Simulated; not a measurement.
## TiAlN: geometry relaxation (part 1 of 3)

System: TiAlN (interface cell, 12 atoms in the cell).
Method: DFT PBE, scalar-relativistic, plane waves, PAW, no spin polarisation.

The structure derives from an entry of the Crystallography Open Database. It belongs to a series of runs on one base structure; here: film shifted by (0, 0) in the plane.

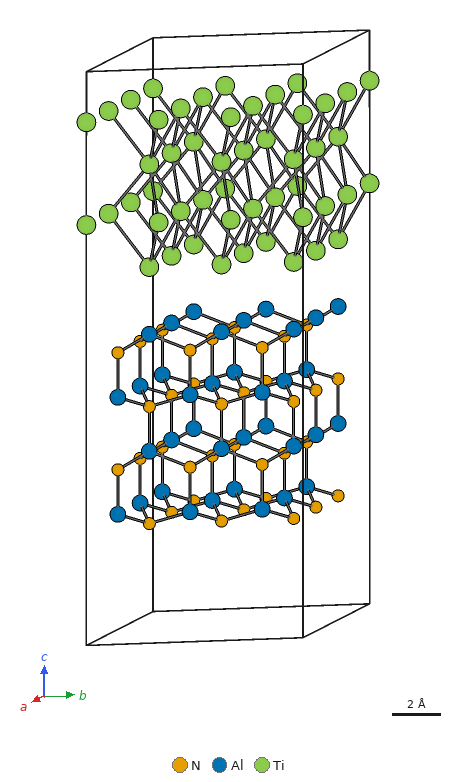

The input geometry (ball-and-stick view of the 3 × 3 repeat of the cell, with the vacuum cut short, seen slightly off an axis).

**Input file**
```yaml
crystal:
  lattice:
    - [3.1302395627, 0.0, 0.0]
    - [-1.5651197813, 2.7108669812, 0.0]
    - [0.0, 0.0, 32.6079684638]
  atoms:
    - { symbol: "N", position: [0.3333333333, 0.6666666667, 0.2300051292] }
    - { symbol: Al, position: [0.6666666667, 0.3333333333, 0.2482343237] }
    - { symbol: "N", position: [0.6666666667, 0.3333333333, 0.3069491998] }
    - { symbol: Al, position: [0.3333333333, 0.6666666667, 0.3251783943] }
    - { symbol: "N", position: [0.3333333333, 0.6666666667, 0.3838932704] }
    - { symbol: Al, position: [0.6666666667, 0.3333333333, 0.4021224649] }
    - { symbol: "N", position: [0.6666666667, 0.3333333333, 0.460837341] }
    - { symbol: Al, position: [0.3333333333, 0.6666666667, 0.4790665355] }
    - { symbol: Ti, position: [0.3333333333, 0.6666666667, 0.5673885051] }
    - { symbol: Ti, position: [0.0, 0.0, 0.6349239604] }
    - { symbol: Ti, position: [0.3333333333, 0.6666666667, 0.7024594156] }
    - { symbol: Ti, position: [0.0, 0.0, 0.7699948708] }
basis:
  ecutwfc: 420
kpoints:
  mp_grid: { grid: [12, 12, 1] }
hamiltonian:
  xc: pbe
scf:
  occupations: { method: gaussian, width: 0.1 }
output:
  forces: true
  eigenvalues: true
  populations: true
  write_density: true
  write_potential: true
  elf: true
  volumetric_format: npy
relax:
  adjacent_minimum: "off"
  f_tol: 0.03
  max_steps: 70
efield:
  axis: 3
  dipole_correction: true
  ramp_width: 0.04
```

Run as:
```bash
dft run input.yaml --threads 4 --pin off --max-ram 10240MiB --backend cpu --events-out ev --progress --plain --runs-dir out
```

**Output**
```
Engine: dft, x86_64-unknown-linux-gnu
Pseudopotentials: kind: paw
Pseudopotential: N, paw, valence charge 5, recommended cutoff 420 eV (normal), N.paw
Pseudopotential: Al, paw, valence charge 3, recommended cutoff 420 eV (normal), Al.paw
Pseudopotential: Ti, paw, valence charge 12, recommended cutoff 420 eV (normal), Ti.paw
Functional definition: PBE
  parameter kappa = 0.804
  parameter beta = 0.06672455060314922
  exchange = pbe_x(kappa = kappa, mu = beta*pi^2/3)
  correlation = pbe_c(beta = beta)
Crystal: 12 atoms, lattice volume = 276.700 Å³
Basis set: ecut = 420 eV, 5353 PW (Γ), exchange–correlation on 48×48×450 points (8 copies of the dense FFT grid, shifted against one another)
Bands: 52, of which v1, the nominal top of the filled ones, is band 40 counted from 1 (39 counted from 0)
Symmetry: 6 space group operations
Space group: P3m1 (ITA 156), of the structure as read, at distance tolerance 6.5e-5 Å
k-points: 19 of 144 (time reversal used)
Non-local potential: N, projectors of the file, l = 0: 2, l = 1: 2, l = 2: 1
Non-local potential: Al, projectors of the file, l = 0: 2, l = 1: 2, l = 2: 1
Non-local potential: Ti, projectors of the file, l = 0: 3, l = 1: 2, l = 2: 3, l = 3: 1
PAW form: soft (Blöchl's): semilocal exchange-correlation on the pseudo side does not see the compensation charge
PAW one-centre angular grid: N, 110 points (default); XC on 64 Gauss nodes
PAW one-centre angular grid: Al, 110 points (default); XC on 64 Gauss nodes
PAW one-centre angular grid: Ti, 590 points (default); XC on 64 Gauss nodes
Initial density: superposition of atomic densities (neutral atoms: chi_scale 0, normalization atom), corrected by the library's trained network
Initial wavefunctions: pseudopotential atomic-orbital guess
Functional: x = pbe(κ = 0.804, μ = 0.2195149727645171), c = pbe(β = 0.06672455060314922)
SCF iter   1: F=—  HF=-13690.770209 eV  |F-HF|=—  |Δ(HF+E_count)|=         —  Δρ=2.27e-2  dr2=3.48e1  ethr=1.77e-3  p=0.155 e·Å  D=1.02e-1 V/Å  ΔV_dip=-3.31 eV  dr2_dipole=9.84e0  V_vac-E_F(+/−)=3.73/7.04 eV  ⟨swp⟩=9.6  Hψ=4934  notcnv=0
efield: sawtooth ramp at fractional position 0.9800 (placed from the atoms, in the widest stretch of the axis that holds none; the zero of the levels goes with the place), width 0.0400; the density the first Hamiltonian is built on has a dipole p = 0.155 e·Å; the dipole correction subtracts the counter field D = 1.02e-1 V/Å, which shifts the + side's vacuum level by -3.31 eV against the − side's; the planar-averaged density in the ramp window peaks in size at 1.7e-4 e/Å³
preconditioner: auto → LDOS  [metal: Δε(μ)=0.022 eV  Ē_g=5.952 eV  σ=0.100 eV  W_gap=0.12  n_scr=22 (ndim 8)  ℏωp=15.5 eV  f_vac=0.356  D(μ)=8.34/eV (n_scr^D=42)  β→1.0]
SCF iter   2: F=—  HF=-13711.944845 eV  |F-HF|=—  |Δ(HF+E_count)|=    2.12e1  Δρ=1.56e-1  dr2=3.03e3  ethr=1.77e-3  p=0.409 e·Å  D=2.67e-1 V/Å  ΔV_dip=-8.71 eV  dr2_dipole=2.95e3  V_vac-E_F(+/−)=3.46/12.17 eV  ⟨swp⟩=3.0  Hψ=1690  notcnv=0  defer=48  recentre
SCF iter   3: F=—  HF=-13690.606664 eV  |F-HF|=—  |Δ(HF+E_count)|=    2.13e1  Δρ=1.39e-2  dr2=1.14e1  ethr=1.77e-3  p=0.172 e·Å  D=1.12e-1 V/Å  ΔV_dip=-3.66 eV  dr2_dipole=7.00e-1  V_vac-E_F(+/−)=3.74/7.39 eV  ⟨swp⟩=2.1  Hψ=1646  notcnv=0  defer=27
SCF iter   4: F=—  HF=-13690.549517 eV  |F-HF|=—  |Δ(HF+E_count)|=   5.71e-2  Δρ=1.07e-2  dr2=6.43e0  ethr=1.77e-3  p=0.168 e·Å  D=1.10e-1 V/Å  ΔV_dip=-3.58 eV  dr2_dipole=1.69e0  V_vac-E_F(+/−)=3.84/7.42 eV  ⟨swp⟩=1.1  Hψ=1142  notcnv=0  defer=16
SCF iter   5: F=—  HF=-13690.502761 eV  |F-HF|=—  |Δ(HF+E_count)|=   4.68e-2  Δρ=9.65e-3  dr2=8.26e0  ethr=1.77e-3  p=0.149 e·Å  D=9.77e-2 V/Å  ΔV_dip=-3.19 eV  dr2_dipole=8.04e0  V_vac-E_F(+/−)=4.18/7.37 eV  ⟨swp⟩=1.3  Hψ=1092  notcnv=0  defer=6
SCF iter   6: F=—  HF=-13690.488032 eV  |F-HF|=—  |Δ(HF+E_count)|=   1.47e-2  Δρ=7.15e-3  dr2=1.83e0  ethr=1.77e-3  p=0.159 e·Å  D=1.04e-1 V/Å  ΔV_dip=-3.40 eV  dr2_dipole=2.28e0  V_vac-E_F(+/−)=4.15/7.55 eV  ⟨swp⟩=1.1  Hψ=928  notcnv=0  defer=6
SCF iter   7: F=—  HF=-13690.484791 eV  |F-HF|=—  |Δ(HF+E_count)|=   3.24e-3  Δρ=5.49e-3  dr2=9.35e-1  ethr=1.77e-3  p=0.158 e·Å  D=1.03e-1 V/Å  ΔV_dip=-3.37 eV  dr2_dipole=1.14e0  V_vac-E_F(+/−)=4.17/7.54 eV  ⟨swp⟩=1.1  Hψ=1006  notcnv=0  defer=4
SCF iter   8: F=—  HF=-13690.481406 eV  |F-HF|=—  |Δ(HF+E_count)|=   3.38e-3  Δρ=3.61e-3  dr2=2.50e-1  ethr=1.17e-3  p=0.157 e·Å  D=1.03e-1 V/Å  ΔV_dip=-3.34 eV  dr2_dipole=3.02e-1  V_vac-E_F(+/−)=4.19/7.53 eV  ⟨swp⟩=1.1  Hψ=935  notcnv=0  defer=17
SCF iter   9: F=—  HF=-13690.479857 eV  |F-HF|=—  |Δ(HF+E_count)|=   1.55e-3  Δρ=2.93e-3  dr2=1.85e-1  ethr=3.12e-4  p=0.156 e·Å  D=1.02e-1 V/Å  ΔV_dip=-3.33 eV  dr2_dipole=2.17e-1  V_vac-E_F(+/−)=4.20/7.52 eV  ⟨swp⟩=1.2  Hψ=942  notcnv=0  defer=20
SCF iter  10: F=—  HF=-13690.478127 eV  |F-HF|=—  |Δ(HF+E_count)|=   1.73e-3  Δρ=1.41e-3  dr2=1.96e-1  ethr=2.31e-4  p=0.153 e·Å  D=1.00e-1 V/Å  ΔV_dip=-3.27 eV  dr2_dipole=2.15e-1  V_vac-E_F(+/−)=4.22/7.49 eV  ⟨swp⟩=1.1  Hψ=1018  notcnv=0  defer=20
SCF iter  11: F=—  HF=-13690.477733 eV  |F-HF|=—  |Δ(HF+E_count)|=   3.94e-4  Δρ=5.69e-4  dr2=2.55e-2  ethr=2.31e-4  p=0.154 e·Å  D=1.00e-1 V/Å  ΔV_dip=-3.28 eV  dr2_dipole=2.75e-2  V_vac-E_F(+/−)=4.22/7.49 eV  ⟨swp⟩=1.1  Hψ=980  notcnv=0  defer=23
SCF iter  12: F=—  HF=-13690.477523 eV  |F-HF|=—  |Δ(HF+E_count)|=   2.10e-4  Δρ=1.35e-4  dr2=4.52e-4  ethr=3.19e-5  p=0.154 e·Å  D=1.01e-1 V/Å  ΔV_dip=-3.28 eV  dr2_dipole=4.79e-4  V_vac-E_F(+/−)=4.21/7.49 eV  ⟨swp⟩=1.4  Hψ=1019  notcnv=0  defer=23
SCF iter  13: F=—  HF=-13690.477332 eV  |F-HF|=—  |Δ(HF+E_count)|=   1.90e-4  Δρ=9.15e-5  dr2=1.89e-4  ethr=5.65e-7  p=0.154 e·Å  D=1.01e-1 V/Å  ΔV_dip=-3.28 eV  dr2_dipole=1.76e-4  V_vac-E_F(+/−)=4.21/7.49 eV  ⟨swp⟩=2.0  Hψ=1268  notcnv=0  defer=23
SCF iter  14: F=-13690.477329 eV  HF=-13690.477334 eV  |F-HF|=5.71e-6  |Δ(HF+E_count)|=   1.96e-6  Δρ=3.32e-5  dr2=6.49e-6  ethr=2.81e-8  p=0.154 e·Å  D=1.01e-1 V/Å  ΔV_dip=-3.28 eV  dr2_dipole=2.11e-6  V_vac-E_F(+/−)=4.21/7.49 eV  ⟨swp⟩=19.2  Hψ=9290  notcnv=0
SCF 1 converged in 14 iterations: F = -13690.477329 eV  dr2 = 6.49e-6
  Residual-converged pass: ⟨swp⟩=1.1  Hψ=1066  notcnv=0  max |occ|·‖R‖ = 7.1e-9 eV (tolerance 1.0e-8 eV)  dr2=6.49e-6  dr2_onsite=1.56e-7  max |Δocc| = 2.5e-10
  greatest PAW one-centre occupation: 0.999 electrons in one spin orbital (limit 2), on the Ti atom at site 9 (counted from 0), in its partial waves of l = 0
relax step   1: F+E_penalty+E_count = -13690.47732851 eV  Δ(F+E_penalty+E_count) = +0.000e0 eV  max|allowed force component| = 2.148e0 eV/Å  Δτ_max = 0.0000 Å  (14 SCF iters, dr2 threshold 2.25e-5 eV, accepted)
Initial density: handed on by an earlier stage of this run
Initial wavefunctions: those handed on with the density
SCF iter   1: F=—  HF=-13691.078057 eV  |F-HF|=—  |Δ(HF+E_count)|=         —  Δρ=1.62e-2  dr2=1.04e1  ethr=3.10e-3  p=0.154 e·Å  D=1.01e-1 V/Å  ΔV_dip=-3.28 eV  dr2_dipole=1.21e0  V_vac-E_F(+/−)=4.31/7.59 eV  ⟨swp⟩=5.1  Hψ=2786  notcnv=0  defer=10
efield: sawtooth ramp at fractional position 0.9800 (handed on by an earlier solve), width 0.0400; the density the first Hamiltonian is built on has a dipole p = 0.154 e·Å; the dipole correction subtracts the counter field D = 1.01e-1 V/Å, which shifts the + side's vacuum level by -3.28 eV against the − side's; the planar-averaged density in the ramp window peaks in size at 2.9e-6 e/Å³
preconditioner: auto → LDOS  [metal: Δε(μ)=0.003 eV  Ē_g=5.803 eV  σ=0.100 eV  W_gap=0.02  n_scr=22 (ndim 8)  ℏωp=15.5 eV  f_vac=0.358  D(μ)=14.23/eV (n_scr^D=156)  β→1.0]
SCF iter   2: F=—  HF=-13690.829116 eV  |F-HF|=—  |Δ(HF+E_count)|=   2.49e-1  Δρ=1.12e-2  dr2=4.05e0  ethr=3.10e-3  p=0.154 e·Å  D=1.01e-1 V/Å  ΔV_dip=-3.28 eV  dr2_dipole=4.63e0  V_vac-E_F(+/−)=4.03/7.31 eV  ⟨swp⟩=2.0  Hψ=1539  notcnv=0  defer=57
SCF iter   3: F=—  HF=-13690.778686 eV  |F-HF|=—  |Δ(HF+E_count)|=   5.04e-2  Δρ=2.18e-3  dr2=1.27e-1  ethr=3.10e-3  p=0.148 e·Å  D=9.66e-2 V/Å  ΔV_dip=-3.15 eV  dr2_dipole=4.17e-3  V_vac-E_F(+/−)=4.13/7.28 eV  ⟨swp⟩=2.0  Hψ=1070  notcnv=0  defer=57
SCF iter   4: F=—  HF=-13690.779708 eV  |F-HF|=—  |Δ(HF+E_count)|=   1.02e-3  Δρ=9.81e-4  dr2=1.30e-2  ethr=1.59e-4  p=0.144 e·Å  D=9.41e-2 V/Å  ΔV_dip=-3.07 eV  dr2_dipole=4.96e-4  V_vac-E_F(+/−)=4.11/7.18 eV  ⟨swp⟩=1.8  Hψ=1186  notcnv=0  defer=57
SCF iter   5: F=—  HF=-13690.779292 eV  |F-HF|=—  |Δ(HF+E_count)|=   4.16e-4  Δρ=5.50e-4  dr2=2.06e-3  ethr=1.63e-5  p=0.142 e·Å  D=9.28e-2 V/Å  ΔV_dip=-3.03 eV  dr2_dipole=4.48e-4  V_vac-E_F(+/−)=4.09/7.11 eV  ⟨swp⟩=1.9  Hψ=1236  notcnv=0  defer=57
SCF iter   6: F=—  HF=-13690.779361 eV  |F-HF|=—  |Δ(HF+E_count)|=   6.89e-5  Δρ=4.43e-4  dr2=7.45e-4  ethr=2.57e-6  p=0.140 e·Å  D=9.16e-2 V/Å  ΔV_dip=-2.99 eV  dr2_dipole=1.44e-4  V_vac-E_F(+/−)=4.07/7.06 eV  ⟨swp⟩=2.1  Hψ=1301  notcnv=0  defer=57
SCF iter   7: F=—  HF=-13690.779373 eV  |F-HF|=—  |Δ(HF+E_count)|=   1.20e-5  Δρ=3.36e-4  dr2=6.87e-4  ethr=9.31e-7  p=0.139 e·Å  D=9.09e-2 V/Å  ΔV_dip=-2.96 eV  dr2_dipole=4.55e-4  V_vac-E_F(+/−)=4.07/7.03 eV  ⟨swp⟩=2.2  Hψ=1251  notcnv=0  defer=57
SCF iter   8: F=—  HF=-13690.779397 eV  |F-HF|=—  |Δ(HF+E_count)|=   2.46e-5  Δρ=2.43e-4  dr2=5.12e-4  ethr=8.58e-7  p=0.139 e·Å  D=9.06e-2 V/Å  ΔV_dip=-2.95 eV  dr2_dipole=2.67e-4  V_vac-E_F(+/−)=4.07/7.02 eV  ⟨swp⟩=1.0  Hψ=931  notcnv=0  defer=57
SCF iter   9: F=—  HF=-13690.779412 eV  |F-HF|=—  |Δ(HF+E_count)|=   1.49e-5  Δρ=1.70e-4  dr2=4.35e-4  ethr=6.40e-7  p=0.139 e·Å  D=9.06e-2 V/Å  ΔV_dip=-2.95 eV  dr2_dipole=3.47e-4  V_vac-E_F(+/−)=4.07/7.02 eV  ⟨swp⟩=1.3  Hψ=941  notcnv=0  defer=57
SCF iter  10: F=-13690.779279 eV  HF=-13690.779416 eV  |F-HF|=1.37e-4  |Δ(HF+E_count)|=   3.71e-6  Δρ=7.62e-5  dr2=9.49e-5  ethr=1.25e-7  p=0.139 e·Å  D=9.07e-2 V/Å  ΔV_dip=-2.96 eV  dr2_dipole=4.94e-5  V_vac-E_F(+/−)=4.07/7.03 eV  ⟨swp⟩=22.1  Hψ=9705  notcnv=0
SCF iter  11: F=-13690.779384 eV  HF=-13690.779415 eV  |F-HF|=3.13e-5  |Δ(HF+E_count)|=   4.19e-7  Δρ=4.70e-5  dr2=2.85e-5  ethr=1.19e-7  p=0.139 e·Å  D=9.08e-2 V/Å  ΔV_dip=-2.96 eV  dr2_dipole=5.20e-6  V_vac-E_F(+/−)=4.07/7.03 eV  ⟨swp⟩=13.3  Hψ=8490  notcnv=0
SCF 2 converged in 11 iterations: F = -13690.779384 eV  dr2 = 2.85e-5
[... from here on the iterations of each SCF are left out, up to the last one ...]
relax step   2: F+E_penalty+E_count = -13690.77938414 eV  Δ(F+E_penalty+E_count) = -3.021e-1 eV  max|allowed force component| = 1.496e0 eV/Å  Δτ_max = 0.1959 Å  (11 SCF iters, dr2 threshold 1.00e-4 eV, accepted)
efield: sawtooth ramp at fractional position 0.9800 (handed on by an earlier solve), width 0.0400; the density the first Hamiltonian is built on has a dipole p = 0.139 e·Å; the dipole correction subtracts the counter field D = 9.08e-2 V/Å, which shifts the + side's vacuum level by -2.96 eV against the − side's; the planar-averaged density in the ramp window peaks in size at 2.9e-6 e/Å³
preconditioner: auto → LDOS  [metal: Δε(μ)=0.053 eV  Ē_g=5.889 eV  σ=0.100 eV  W_gap=0.29  n_scr=22 (ndim 8)  ℏωp=15.5 eV  f_vac=0.360  D(μ)=12.17/eV (n_scr^D=130)  β→1.0]
SCF 3 converged in 10 iterations: F = -13690.935839 eV  dr2 = 1.24e-5
relax step   3: F+E_penalty+E_count = -13690.93583879 eV  Δ(F+E_penalty+E_count) = -1.565e-1 eV  max|allowed force component| = 4.762e-1 eV/Å  Δτ_max = 0.1060 Å  (10 SCF iters, dr2 threshold 1.00e-4 eV, accepted)
efield: sawtooth ramp at fractional position 0.9800 (handed on by an earlier solve), width 0.0400; the density the first Hamiltonian is built on has a dipole p = 0.109 e·Å; the dipole correction subtracts the counter field D = 7.16e-2 V/Å, which shifts the + side's vacuum level by -2.33 eV against the − side's; the planar-averaged density in the ramp window peaks in size at 4.0e-6 e/Å³
preconditioner: auto → LDOS  [metal: Δε(μ)=0.017 eV  Ē_g=5.884 eV  σ=0.100 eV  W_gap=0.10  n_scr=22 (ndim 8)  ℏωp=15.5 eV  f_vac=0.364  D(μ)=13.60/eV (n_scr^D=144)  β→1.0]
SCF 4 converged in 10 iterations: F = -13690.969659 eV  dr2 = 9.60e-6
  Residual-converged pass: ⟨swp⟩=1.1  Hψ=1065  notcnv=0  max |occ|·‖R‖ = 7.0e-9 eV (tolerance 1.0e-8 eV)  dr2=9.60e-6  dr2_onsite=7.67e-8  max |Δocc| = 5.7e-10
```

Cost: the PBE relaxation behind this (12 atoms in its input) took 60 s (wall time) on 4 threads of Intel Xeon Platinum 8488C (Sapphire Rapids), with a peak memory of 0.89 GiB. The host was shared, and the program was a development build.
